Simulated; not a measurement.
# How the atoms of CaB₆ vibrate

CaB₆ (space group Pm3̄m, No. 221). Drawn are three of the zone-centre modes. The arrows give direction and relative size of each atom's displacement. Modes computed with PBEsol by linear response (a plane-wave cutoff of 420 eV and 8 × 8 × 8 k-points), at the computed lattice constants.

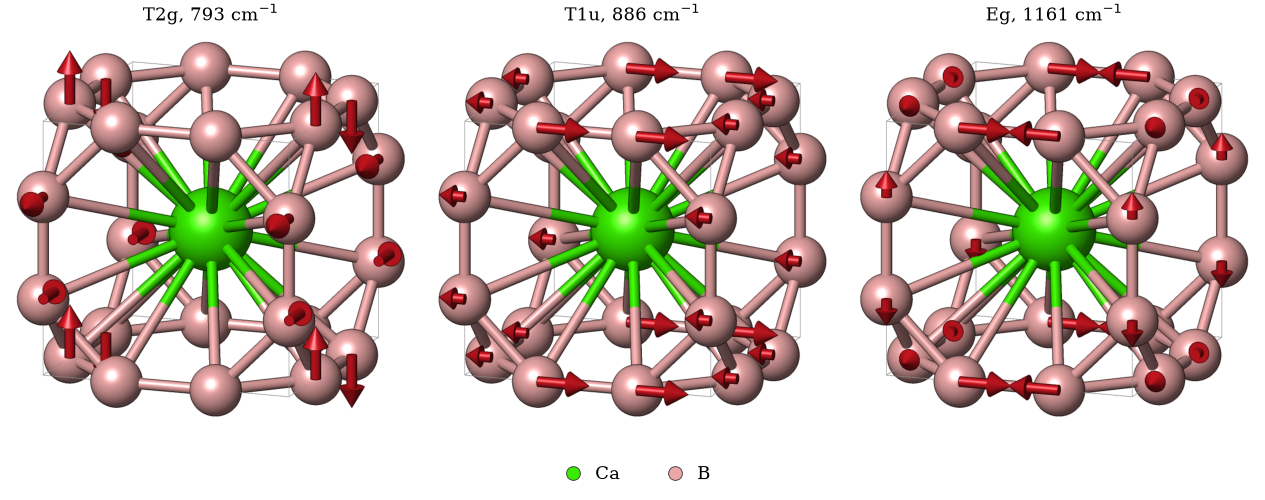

The T2g mode at 793 cm⁻¹ is threefold, so the motion can also point elsewhere; in it the Ca atom stays at rest and the B atoms move. The T1u mode at 886 cm⁻¹ is threefold, so the motion can also point elsewhere; in it only B atoms move. The Eg mode at 1161 cm⁻¹ is twofold, so the motion can also point elsewhere; in it only B atoms move.

Cost of the run (DFPT phonons, PBEsol, CaB6, 7 atoms, k-mesh 8×8×8, cutoff 420 eV): 55 s of wall time on 4 threads of Intel Xeon at 2.50GHz (Skylake/Cascade Lake), shared host.
